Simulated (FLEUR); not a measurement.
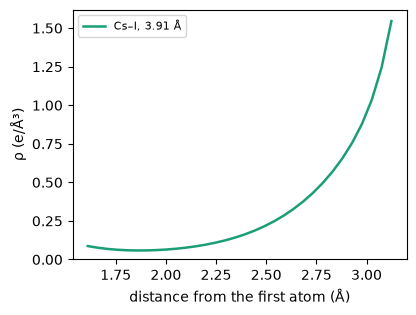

Figure 1: CsI. Electron density along straight lines between neighbouring atoms. The curves leave out the atomic cores.

Space group Fm-3m; a structure from a database of computed crystals, not necessarily the ambient phase.

These are results of Kohn-Sham DFT of a periodic cell, PBE, all-electron in FLEUR, not measurements.

The calculation treats all electrons.

Q: What can be read from the curves?

A: Cs–I (3.91 Å): ρ at the midpoint is about 0.06 e/Å³.

Time and hardware: the PBE single point behind this (2 atoms in its input) needed 2.2 min of wall time on one thread of Arm Neoverse V1. Command: `inpgen -f crystal.txt -profile fastHighL; fleur_MPI`. The host was shared with other jobs.
